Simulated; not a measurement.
# TiAu: a phonon dispersion with imaginary modes

TiAu, cubic, space group Pm3̄m (No. 221); a = 3.222 Å. The phonons were computed with PBEsol by linear response on a 4 × 4 × 4 mesh of wavevectors (a plane-wave cutoff of 420 eV and 16 × 16 × 16 k-points), at the computed lattice constants.

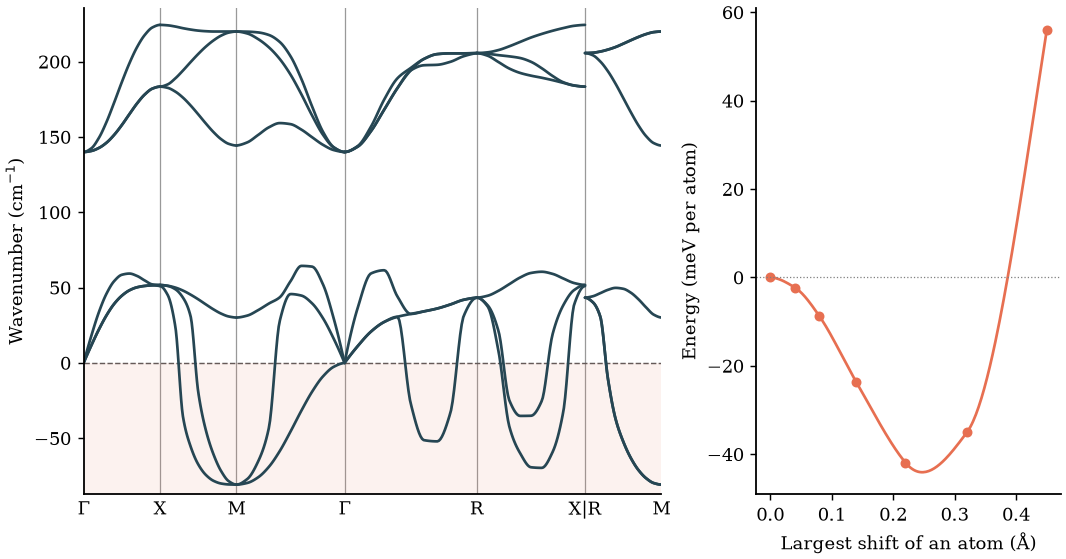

Imaginary frequencies are drawn below zero, as usual. Two branches dip below zero; the softest mode has 80.8i cm⁻¹, at M. In the harmonic approximation the energy therefore falls when the atoms are displaced along that mode, so this structure of TiAu isn't a minimum of the energy with PBEsol. In it Au has 85 % of the kinetic energy. The right-hand panel shows the energy as the atoms are moved along this pattern in the fixed cell: it falls to −41.9 meV per atom at a shift of about 0.22 Å and then rises again, one side of a double well. Interpolated over the whole Brillouin zone, roughly 22 % of the modes are imaginary.

The run is spin-polarised and ferromagnetic; other magnetic orders weren't compared here.

The run (DFPT phonons, PBEsol, spin-polarised, TiAu, 2 atoms, k-mesh 16×16×16, cutoff 420 eV, q-mesh 4×4×4) took 32 min on 4 threads of Intel Xeon Platinum 8259CL at 2.50GHz (Skylake/Cascade Lake), shared host.
